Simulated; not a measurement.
# AlBH (sextet): one geometry, many settings

Aim: run AlBH (sextet) at one geometry under a spread of methods and options, and see what each costs and gives.

The runs use an electronic-structure code, Gaussian basis; the settings change from run to run.

20 further runs of the same task are left out: 8 that didn't finish, 12 set aside as unsound or not needed.

### 1 The geometry

The geometry is a PBE0/def2-TZVP stationary point (not a proven minimum) of the parent state, kept for this charge and spin.

3 atoms, charge 0, spin multiplicity 6.

Atoms are counted from 1 here; the program's logs count them from 0.

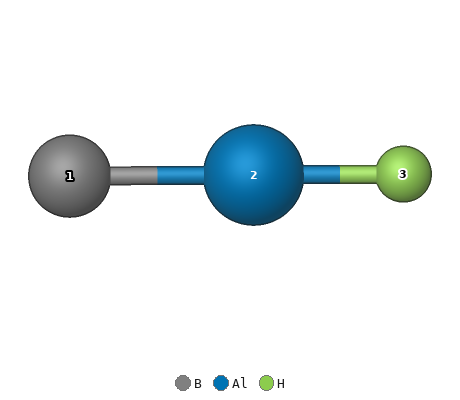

The geometry (boron grey, aluminium blue, hydrogen green); atoms are numbered from 1 in the order of the file.

### 2 CISD/def2-SVP

Input file in.yaml:

```yaml
crystal:
  periodic: [false, false, false]
  atoms:
    - {symbol: B, position_ang: [0.000000, 0.000000, 1.817000]}
    - {symbol: Al, position_ang: [0.000000, 0.000000, -0.120000]}
    - {symbol: H, position_ang: [0.000000, 0.000000, -1.697000]}
basis:
  gaussian: {orbitals: def2-SVP}
magnetization: {spin_polarized: false, initial_magnetization: 5}
correlation: {active_space: {ras: {orbitals: [1, 5, 25], electrons: 7, max_holes: 2, max_particles: 2}, fixed_orbitals: true}}
scf: {lower_state_search: off}
output: {forces: true}
```

The run is started by

```
> dft run in.yaml --threads 1 --pin off --events-out ev --progress --plain --max-ram 2393MiB
```

Log:

```text
Functional definition: HF
  name "HF"
  cite "Fock, Z. Phys. 61, 126 (1930) doi:10.1007/BF01340294"
  parent pbe
  exchange = exact_x
  correlation = 0
these checks for a lower state are left out or cut short: starts, cluster_reference, orbital_swaps, neighbouring_geometries, increment
355 factors; integrals over basis functions are off by at most 1.2e-3 eV
mean field evaluation 1: about -7255.4340 eV, gradient 1.1e1 eV
mean field evaluation 2: about -7255.4786 eV, gradient 1.1e1 eV
mean field evaluation 4: about -7256.8951 eV, gradient 3.5e0 eV
mean field evaluation 8: about -7257.1509 eV, gradient 1.2e0 eV
mean field evaluation 16: about -7257.8692 eV, gradient 3.7e-3 eV
mean field evaluation 32: about -7257.9830 eV, gradient 9.0e-5 eV
mean field -7257.98304293 eV, -266.7259571901 hartree, gradient 6.9e-6 eV, S^2 8.750000; 2 other end points of the search recorded, 0 dependent functions left out
reference -7257.98304293 eV, -266.7259571901 hartree; 12, 7 occupied and 25, 30 virtual orbitals, 355 factors
state -7260.23336817 eV, -266.8086551172 hartree
the calculation of the forces begins
WARN: the results are in doubt because the forces break the atoms' symmetry
Total energy: -7260.23336817 eV, -266.8086551172 hartree
Atom 0 at     0.000000     0.000000     1.817000 Å, force     1.473952    -0.492922     2.683909 eV/Å
Atom 1 at     0.000000     0.000000    -0.120000 Å, force    -3.284379     1.098368    -0.955732 eV/Å
Atom 2 at     0.000000     0.000000    -1.697000 Å, force     1.810427    -0.605446    -1.728177 eV/Å
Dipole moment:     0.523884    -0.175198    -0.375556 e Å
In doubt: the forces break the atoms' symmetry
Checks for a lower state left out: starts, cluster_reference, orbital_swaps, neighbouring_geometries, increment
```

Wall time 4.4 s (1 thread of Arm Neoverse N1, shared host).

From the report: 31,681 determinants. Mind the lines of doubt at the end of the log.

### 3 CASSCF(11,8)/6-31G

Input file in.yaml:

```yaml
crystal:
  periodic: [false, false, false]
  atoms:
    - {symbol: B, position_ang: [0.000000, 0.000000, 1.817000]}
    - {symbol: Al, position_ang: [0.000000, 0.000000, -0.120000]}
    - {symbol: H, position_ang: [0.000000, 0.000000, -1.697000]}
basis:
  gaussian: {orbitals: 6-31G}
magnetization: {spin_polarized: false, initial_magnetization: 5}
correlation: {active_space: {window: {electrons: 11, orbitals: 8}, states: [{multiplicity: 6, weights: [1, 1]}]}}
```

The command is unchanged.

Log, shortened:

```text
Functional definition: HF
  name "HF"
  cite "Fock, Z. Phys. 61, 126 (1930) doi:10.1007/BF01340294"
  parent pbe
[...]
498 factors; integrals over basis functions are off by at most 8.3e-8 eV
[...]
mean field -7259.21633045 eV, -266.7712796706 hartree, gradient 2.2e-6 eV, S^2 8.750000; 14 other end points of the search recorded, 0 dependent functions left out
reference -7259.21633045 eV, -266.7712796706 hartree; 12, 7 occupied and 12, 17 virtual orbitals, 498 factors
state -7258.66022464 eV, -266.7508431590 hartree
state -7256.13518574 eV, -266.6580496909 hartree
Total energy: -7257.39770519 eV, -266.7044464249 hartree
```

Run time: 4.7 s. Hardware: 1 thread of Arm Neoverse N1, shared host.

From the report: 56 determinants; active occupations (of the averaged states) 2.00, 2.00, 1.50, 1.50, 1.00, 1.00, 1.00, 1.00.

### 4 BCCD/6-31G

Input file in.yaml:

```yaml
crystal:
  periodic: [false, false, false]
  atoms:
    - {symbol: B, position_ang: [0.000000, 0.000000, 1.817000]}
    - {symbol: Al, position_ang: [0.000000, 0.000000, -0.120000]}
    - {symbol: H, position_ang: [0.000000, 0.000000, -1.697000]}
basis:
  gaussian: {orbitals: 6-31G}
magnetization: {spin_polarized: true, initial_magnetization: 5}
hamiltonian: {xc: {name: PBE0}}
correlation: {method: bccd, electrons: all}
```

The command is unchanged.

Log, shortened:

```text
Functional definition: PBE0
  name "PBE0"
  cite "Adamo & Barone, J. Chem. Phys. 110, 6158 (1999) doi:10.1063/1.478522"
  cite "Perdew, Burke & Ernzerhof, Phys. Rev. Lett. 77, 3865 (1996) doi:10.1103/PhysRevLett.77.3865"
  parent pbe
[...]
296 factors; integrals over basis functions are off by at most 1.3e-4 eV
[...]
mean field -7272.34963781 eV, -267.2539198138 hartree, gradient 7.7e-6 eV, S^2 8.751230; 7 other end points of the search recorded, 0 dependent functions left out
reference -7258.51587012 eV, -266.7455382280 hartree; 12, 7 occupied and 12, 17 virtual orbitals, 296 factors
second order -1.86097558 eV of doubles, -0.16089083 eV of singles
cycle   1  -2.22746385 eV  change   -3.5e-1 eV  update   7.3e-2
[...]
cycle  12  -2.47962917 eV  change    3.1e-6 eV  update   1.2e-5
WARN: these amplitudes may be one of several solutions (largest doubles amplitude 0.13, level shift 1.27 eV)
Total energy: -7260.99549928 eV, -266.8366629191 hartree
```

It took 4.6 s on 1 thread of Arm Neoverse N1, shared host.

From the report: ⟨S²⟩ of the determinant 8.751 (pure sextet: 8.75); correlation -2.4796 eV; largest double amplitude 0.13. The report flags that the cluster equations may have other roots.

### 5 MRCISD+Q(relaxed)(5,7)/def2-SVP

Input file in.yaml:

```yaml
crystal:
  periodic: [false, false, false]
  atoms:
    - {symbol: B, position_ang: [0.000000, 0.000000, 1.817000]}
    - {symbol: Al, position_ang: [0.000000, 0.000000, -0.120000]}
    - {symbol: H, position_ang: [0.000000, 0.000000, -1.697000]}
basis:
  gaussian: {orbitals: def2-SVP}
magnetization: {spin_polarized: false, initial_magnetization: 5}
correlation: {method: fic_mrcisd_q_relaxed, electrons: outside_noble_gas, active_space: {window: {electrons: 5, orbitals: 7}}}
```

Launched as before.

Log, shortened:

```text
Functional definition: HF
  name "HF"
  cite "Fock, Z. Phys. 61, 126 (1930) doi:10.1007/BF01340294"
  parent pbe
[...]
355 factors; integrals over basis functions are off by at most 1.2e-3 eV
[...]
mean field -7257.98304293 eV, -266.7259571901 hartree, gradient 6.9e-6 eV, S^2 8.750000; 14 other end points of the search recorded, 0 dependent functions left out
[...]
reference -7257.92157060 eV, -266.7236981235 hartree; 12, 7 occupied and 25, 30 virtual orbitals, 355 factors
state -7258.13652975 eV, -266.7315977267 hartree
contracted CI cycle   1: correlation 0.00000000 eV, 0.0000000000 hartree, residual 9.35e0 eV
contracted CI cycle   2: correlation -1.81982142 eV, -0.0668772037 hartree, residual 2.02e0 eV
contracted CI cycle   3: correlation -1.95387364 eV, -0.0718035318 hartree, residual 1.10e0 eV
[...]
contracted CI cycle   9: correlation -2.04554079 eV, -0.0751722377 hartree, residual 3.72e-2 eV
contracted CI cycle  10: correlation -2.04562234 eV, -0.0751752346 hartree, residual 3.26e-2 eV
contracted CI cycle  11: correlation -2.04567978 eV, -0.0751773454 hartree, residual 2.66e-2 eV
contracted CI cycle  12: correlation -2.04571973 eV, -0.0751788134 hartree, residual 2.20e-2 eV
contracted CI cycle  13: correlation -2.04573842 eV, -0.0751795003 hartree, residual 1.22e-2 eV
contracted CI cycle  14: correlation -2.04574366 eV, -0.0751796929 hartree, residual 5.97e-3 eV
contracted CI cycle  15: correlation -2.04574474 eV, -0.0751797324 hartree, residual 2.60e-3 eV
contracted CI cycle  16: correlation -2.04574493 eV, -0.0751797396 hartree, residual 1.09e-3 eV
contracted CI cycle  17: correlation -2.04574497 eV, -0.0751797410 hartree, residual 4.78e-4 eV
state -7258.13652975 eV, -266.7315977267 hartree; corrected -7260.44071071 eV, -266.8162748151 hartree
Total energy: -7260.44071071 eV, -266.8162748151 hartree
```

It took 9.5 s on 1 thread of Arm Neoverse N1, shared host.

From the report: 21 determinants; active occupations 1.00, 1.00, 1.00, 0.99, 0.99, 0.01, 0.01.

### 6 MRCISD+Q(5,6)/6-31G

Input file in.yaml:

```yaml
crystal:
  periodic: [false, false, false]
  atoms:
    - {symbol: B, position_ang: [0.000000, 0.000000, 1.817000]}
    - {symbol: Al, position_ang: [0.000000, 0.000000, -0.120000]}
    - {symbol: H, position_ang: [0.000000, 0.000000, -1.697000]}
basis:
  gaussian: {orbitals: 6-31G, fitting: {mean_field: def2-universal-jkfit}}
magnetization: {spin_polarized: false, initial_magnetization: 5}
correlation: {method: fic_mrcisd_q, electrons: all, active_space: {window: {electrons: 5, orbitals: 6}, states: [{multiplicity: 6, weights: [0.5, 1, 0.5, 1]}], root: 2}}
```

Same command.

Log:

```text
Functional definition: HF
  name "HF"
  cite "Fock, Z. Phys. 61, 126 (1930) doi:10.1007/BF01340294"
  parent pbe
  exchange = exact_x
  correlation = 0
221 factors; integrals over basis functions are off by at most 8.7e-2 eV
mean field evaluation 1: about -7257.1216 eV, gradient 9.7e0 eV
mean field evaluation 2: about -7258.2542 eV, gradient 4.9e0 eV
mean field evaluation 4: about -7258.6117 eV, gradient 7.7e-1 eV
mean field evaluation 8: about -7258.6303 eV, gradient 2.1e-1 eV
mean field evaluation 16: about -7258.6490 eV, gradient 1.6e-6 eV
mean field evaluation 32: about -7256.6987 eV, gradient 1.3e1 eV
mean field evaluation 64: about -7257.7822 eV, gradient 7.6e0 eV
mean field evaluation 96: about -7258.2801 eV, gradient 1.8e0 eV
mean field evaluation 128: about -7258.6129 eV, gradient 1.0e-1 eV
mean field -7259.21557332 eV, -266.7712518464 hartree, gradient 9.7e-6 eV, S^2 8.750000; 14 other end points of the search recorded, 0 dependent functions left out
reference -7259.21557332 eV, -266.7712518464 hartree; 12, 7 occupied and 12, 17 virtual orbitals, 221 factors
state -7258.56700062 eV, -266.7474172393 hartree
state -7258.15531644 eV, -266.7322881250 hartree
state -7256.55737403 eV, -266.6735648245 hartree
state -7255.04287658 eV, -266.6179080697 hartree
contracted CI cycle   1: correlation 0.00000000 eV, 0.0000000000 hartree, residual 9.24e0 eV
contracted CI cycle   2: correlation -2.04419195 eV, -0.0751226685 hartree, residual 1.98e0 eV
contracted CI cycle   3: correlation -2.21957619 eV, -0.0815679205 hartree, residual 9.21e-1 eV
contracted CI cycle   4: correlation -2.26889732 eV, -0.0833804386 hartree, residual 6.39e-1 eV
contracted CI cycle   5: correlation -2.28968038 eV, -0.0841442019 hartree, residual 4.14e-1 eV
contracted CI cycle   6: correlation -2.29703725 eV, -0.0844145621 hartree, residual 2.05e-1 eV
contracted CI cycle   7: correlation -2.29856762 eV, -0.0844708018 hartree, residual 8.56e-2 eV
contracted CI cycle   8: correlation -2.29876198 eV, -0.0844779446 hartree, residual 3.22e-2 eV
contracted CI cycle   9: correlation -2.29878508 eV, -0.0844787936 hartree, residual 1.19e-2 eV
contracted CI cycle  10: correlation -2.29878955 eV, -0.0844789578 hartree, residual 5.46e-3 eV
contracted CI cycle  11: correlation -2.29879034 eV, -0.0844789869 hartree, residual 2.28e-3 eV
contracted CI cycle  12: correlation -2.29879045 eV, -0.0844789908 hartree, residual 6.71e-4 eV
state -7258.56700062 eV, -266.7474172393 hartree; corrected -7261.27311181 eV, -266.8468649914 hartree
contracted CI cycle   1: correlation 0.00000000 eV, 0.0000000000 hartree, residual 8.81e0 eV
contracted CI cycle   2: correlation -1.82571615 eV, -0.0670938310 hartree, residual 2.31e0 eV
contracted CI cycle   3: correlation -2.07349176 eV, -0.0761994166 hartree, residual 1.45e0 eV
contracted CI cycle   4: correlation -2.20946687 eV, -0.0811964098 hartree, residual 1.25e0 eV
contracted CI cycle   5: correlation -2.27136988 eV, -0.0834713034 hartree, residual 6.77e-1 eV
contracted CI cycle   6: correlation -2.28579269 eV, -0.0840013321 hartree, residual 2.77e-1 eV
contracted CI cycle   7: correlation -2.28815690 eV, -0.0840882150 hartree, residual 1.19e-1 eV
contracted CI cycle   8: correlation -2.28851979 eV, -0.0841015509 hartree, residual 4.66e-2 eV
contracted CI cycle   9: correlation -2.28857239 eV, -0.0841034840 hartree, residual 1.73e-2 eV
contracted CI cycle  10: correlation -2.28858095 eV, -0.0841037987 hartree, residual 7.32e-3 eV
contracted CI cycle  11: correlation -2.28858229 eV, -0.0841038479 hartree, residual 2.75e-3 eV
contracted CI cycle  12: correlation -2.28858245 eV, -0.0841038537 hartree, residual 8.07e-4 eV
contracted CI cycle  13: correlation -2.28858246 eV, -0.0841038542 hartree, residual 3.00e-4 eV
contracted CI cycle  14: correlation -2.28858246 eV, -0.0841038543 hartree, residual 1.55e-4 eV
contracted CI cycle  15: correlation -2.28858246 eV, -0.0841038543 hartree, residual 7.83e-5 eV
contracted CI cycle  16: correlation -2.28858246 eV, -0.0841038543 hartree, residual 2.72e-5 eV
state -7258.15531644 eV, -266.7322881250 hartree; corrected -7261.39294156 eV, -266.8512686536 hartree
contracted CI cycle   1: correlation 0.00000000 eV, 0.0000000000 hartree, residual 8.11e0 eV
contracted CI cycle   2: correlation -1.26859844 eV, -0.0466201329 hartree, residual 2.06e0 eV
contracted CI cycle   3: correlation -1.34370385 eV, -0.0493802055 hartree, residual 7.38e-1 eV
contracted CI cycle   4: correlation -1.35823366 eV, -0.0499141665 hartree, residual 2.86e-1 eV
contracted CI cycle   5: correlation -1.36201889 eV, -0.0500532708 hartree, residual 1.96e-1 eV
contracted CI cycle   6: correlation -1.36321055 eV, -0.0500970636 hartree, residual 1.12e-1 eV
contracted CI cycle   7: correlation -1.36353040 eV, -0.0501088178 hartree, residual 4.60e-2 eV
contracted CI cycle   8: correlation -1.36358917 eV, -0.0501109777 hartree, residual 2.23e-2 eV
contracted CI cycle   9: correlation -1.36360438 eV, -0.0501115368 hartree, residual 1.32e-2 eV
contracted CI cycle  10: correlation -1.36361057 eV, -0.0501117641 hartree, residual 8.82e-3 eV
contracted CI cycle  11: correlation -1.36361370 eV, -0.0501118793 hartree, residual 6.13e-3 eV
contracted CI cycle  12: correlation -1.36361460 eV, -0.0501119123 hartree, residual 3.06e-3 eV
contracted CI cycle  13: correlation -1.36361480 eV, -0.0501119195 hartree, residual 1.35e-3 eV
state -7256.55737403 eV, -266.6735648245 hartree; corrected -7258.00448770 eV, -266.7267452708 hartree
contracted CI cycle   1: correlation 0.00000000 eV, 0.0000000000 hartree, residual 9.27e0 eV
contracted CI cycle   2: correlation -2.32968140 eV, -0.0856142125 hartree, residual 2.31e0 eV
contracted CI cycle   3: correlation -2.62410741 eV, -0.0964341685 hartree, residual 1.26e0 eV
contracted CI cycle   4: correlation -2.73975708 eV, -0.1006842156 hartree, residual 1.09e0 eV
contracted CI cycle   5: correlation -2.82409010 eV, -0.1037833971 hartree, residual 1.00e0 eV
contracted CI cycle   6: correlation -2.89778616 eV, -0.1064916774 hartree, residual 8.27e-1 eV
contracted CI cycle   7: correlation -2.93907916 eV, -0.1080091670 hartree, residual 5.96e-1 eV
contracted CI cycle   8: correlation -2.95530132 eV, -0.1086053202 hartree, residual 3.76e-1 eV
contracted CI cycle   9: correlation -2.95996478 eV, -0.1087766993 hartree, residual 1.87e-1 eV
contracted CI cycle  10: correlation -2.96098301 eV, -0.1088141185 hartree, residual 7.43e-2 eV
contracted CI cycle  11: correlation 2.65509185 eV, 0.0975728256 hartree, residual 1.23e1 eV
contracted CI cycle  12: correlation -2.96119819 eV, -0.1088220262 hartree, residual 3.96e-2 eV
contracted CI cycle  13: correlation 2.63081214 eV, 0.0966805628 hartree, residual 1.23e1 eV
contracted CI cycle  14: correlation -2.96121588 eV, -0.1088226764 hartree, residual 2.30e-2 eV
contracted CI cycle  15: correlation 2.54008170 eV, 0.0933462808 hartree, residual 1.18e1 eV
contracted CI cycle  16: correlation -2.96123781 eV, -0.1088234822 hartree, residual 2.24e-2 eV
contracted CI cycle  17: correlation -2.96125823 eV, -0.1088242329 hartree, residual 1.44e-2 eV
contracted CI cycle  18: correlation -2.96126438 eV, -0.1088244589 hartree, residual 5.92e-3 eV
contracted CI cycle  19: correlation -2.96126539 eV, -0.1088244958 hartree, residual 2.71e-3 eV
contracted CI cycle  20: correlation -2.96126574 eV, -0.1088245087 hartree, residual 1.73e-3 eV
contracted CI cycle  21: correlation -2.96126581 eV, -0.1088245114 hartree, residual 6.84e-4 eV
contracted CI cycle  22: correlation -2.96126583 eV, -0.1088245122 hartree, residual 4.36e-4 eV
contracted CI cycle  23: correlation -2.96126584 eV, -0.1088245125 hartree, residual 3.15e-4 eV
contracted CI cycle  24: correlation -2.96126585 eV, -0.1088245127 hartree, residual 2.04e-4 eV
contracted CI cycle  25: correlation -2.96126585 eV, -0.1088245128 hartree, residual 5.56e-5 eV
contracted CI cycle  26: correlation -2.96126585 eV, -0.1088245128 hartree, residual 4.68e-5 eV
contracted CI cycle  27: correlation -2.96126585 eV, -0.1088245128 hartree, residual 1.49e-5 eV
state -7255.04287658 eV, -266.6179080697 hartree; corrected -7261.21413837 eV, -266.8446977575 hartree
WARN: the results are in doubt because the state at -7255.04287658 eV, -266.6179080697 hartree has the weight 0.48 in contracted CI; more orbitals belong in the active space
Total energy: -7258.00448770 eV, -266.7267452708 hartree
In doubt: the state at -7255.04287658 eV, -266.6179080697 hartree has the weight 0.48 in contracted CI; more orbitals belong in the active space
```

Run time: 7 s. Hardware: 1 thread of Arm Neoverse N1, shared host.

From the report: 3 determinants; active occupations (of the averaged states) 1.00, 1.00, 0.83, 0.83, 0.67, 0.67. The program marks this result as in doubt; its last lines say why.

### 7 BCCD on ROHF/6-31G

Input file in.yaml:

```yaml
crystal:
  periodic: [false, false, false]
  atoms:
    - {symbol: B, position_ang: [0.000000, 0.000000, 1.817000]}
    - {symbol: Al, position_ang: [0.000000, 0.000000, -0.120000]}
    - {symbol: H, position_ang: [0.000000, 0.000000, -1.697000]}
basis:
  gaussian: {orbitals: 6-31G}
magnetization: {spin_polarized: false, initial_magnetization: 5}
correlation: {method: bccd, electrons: valence}
```

Launched as before.

Log, shortened:

```text
Functional definition: HF
  name "HF"
  cite "Fock, Z. Phys. 61, 126 (1930) doi:10.1007/BF01340294"
  parent pbe
[...]
296 factors; integrals over basis functions are off by at most 1.3e-4 eV
[...]
mean field -7259.21618419 eV, -266.7712742954 hartree, gradient 3.6e-6 eV, S^2 8.750000; 15 other end points of the search recorded, 0 dependent functions left out
[...]
determinant -7259.21618419 eV, -266.7712742954 hartree, with singles and doubles -7260.63899815 eV, -266.8235617441 hartree
determinant -7258.85718967 eV, -266.7580814903 hartree, with singles and doubles -7260.86268756 eV, -266.8317821783 hartree
determinant -7258.64975506 eV, -266.7504584091 hartree, with singles and doubles -7260.83165662 eV, -266.8306418123 hartree
determinant -7258.61334148 eV, -266.7491202347 hartree, with singles and doubles -7260.86959084 eV, -266.8320358694 hartree
[...]
determinant -7259.21618419 eV, -266.7712742954 hartree, with singles and doubles -7260.64490218 eV, -266.8237787132 hartree
determinant -7258.85718967 eV, -266.7580814903 hartree, with singles and doubles -7260.86625585 eV, -266.8319133106 hartree
determinant -7258.64975506 eV, -266.7504584091 hartree, with singles and doubles -7260.83566404 eV, -266.8307890823 hartree
determinant -7258.61334148 eV, -266.7491202347 hartree, with singles and doubles -7260.87427673 eV, -266.8322080726 hartree
6 core orbitals not correlated: weight in the atoms' cores, before any rotation towards them, 1.000 or more for the frozen orbitals, at most 0.000 for the correlated occupied ones
reference -7258.61334148 eV, -266.7491202347 hartree; 6, 1 occupied and 12, 17 virtual orbitals, 296 factors
second order -1.62563758 eV of doubles, -0.03520849 eV of singles
cycle   1  -2.26681870 eV  change   -5.9e-3 eV  update   2.8e-2
[...]
cycle  11  -2.26214277 eV  change    5.0e-6 eV  update   4.5e-6
Total energy: -7260.87548425 eV, -266.8322524481 hartree
```

Run time: 4.3 s. Hardware: 1 thread of Arm Neoverse N1, shared host.

From the report: correlation -2.2621 eV; largest double amplitude 0.13.

### 8 The runs in one table

Where basis and cores are those of an earlier FCI/6-31G run (-7261.0055 eV), and the state is the same kind, the miss against it is given. † marks a result that the program doubts.

```tsv
level	correlated	functions	energy (eV)	from FCI (meV)	time
CISD/def2-SVP †	valence	37	-7260.2334		4.4 s
CASSCF(11,8)/6-31G (mean of several states)		24	-7257.3977		4.7 s
BCCD/6-31G (on PBE0 orbitals) †	all	24	-7260.9955		4.6 s
MRCISD+Q(relaxed)(5,7)/def2-SVP	outside noble gas	37	-7260.4407		9.5 s
MRCISD+Q(5,6)/6-31G (excited root 2 of an average) †	all	24	-7258.0045		7 s
BCCD on ROHF/6-31G	valence	24	-7260.8755	130.0	4.3 s
```

### 9 Summary of results

| quantity | value |
| --- | --- |
| runs | 6 |
| quickest | BCCD on ROHF/6-31G, 4.3 s |
| slowest | MRCISD+Q(relaxed)(5,7)/def2-SVP, 9.5 s |

Total energies in different bases, with other cores or another treatment of relativity can't be set against each other. MRCISD+Q(relaxed)(5,7)/def2-SVP took 2 times as long as BCCD on ROHF/6-31G; the jobs differ in more than the method.
